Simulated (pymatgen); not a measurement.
# X-ray and neutron powder patterns of RhSi

RhSi (space group P2₁/c, No. 14), with a = 4.588 Å, b = 4.568 Å, c = 5.535 Å and β = 115.9°. The two patterns below are simulations from the same structure, for Cu Kα₁ radiation (1.5406 Å) and neutrons of 2.0775 Å (without magnetic scattering). The axis d doesn’t depend on the wavelength, so lines of the same planes stand at the same place.

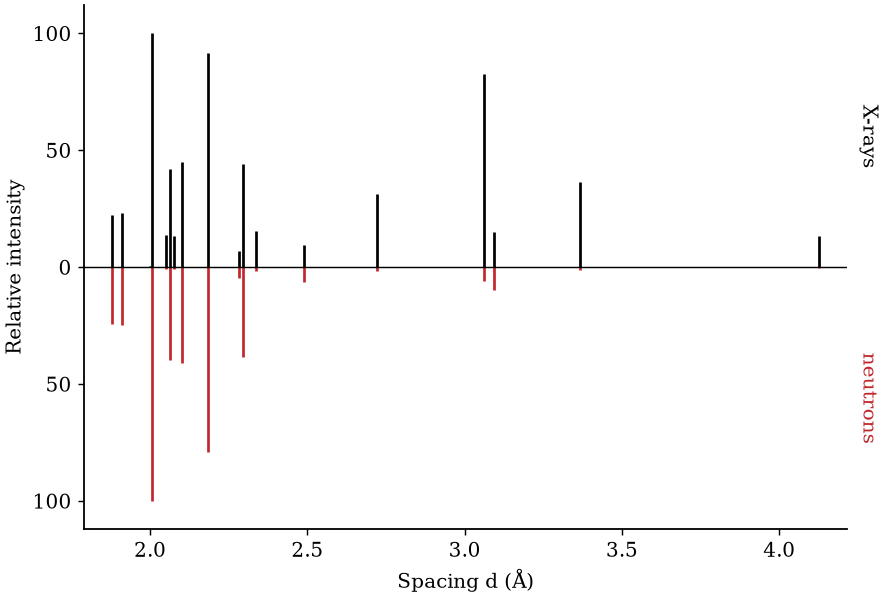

(121̄), at d = 2.007 Å, is the strongest line with both in the range shown. (110) goes from 83 % with X-rays to 6 % with neutrons. X-rays scatter from electrons, so Rh with 45 of them outweighs Si with 14, and the atoms' scattering falls off towards small d. Neutrons scatter from nuclei, without such a fall-off, and with scattering lengths that have nothing to do with the number of electrons: 5.9 fm for Rh and 4.1 fm for Si. Both patterns are scaled to their strongest line in the range shown, and some weak lines are left out.

Run times and hardware (pymatgen, SiRh), all on 1 thread of AMD EPYC 7R43 (Zen 3), shared host:

| run | wall time |
| --- | --- |
| X-ray powder pattern | 3.3 s |
| neutron powder pattern | 3.8 s |
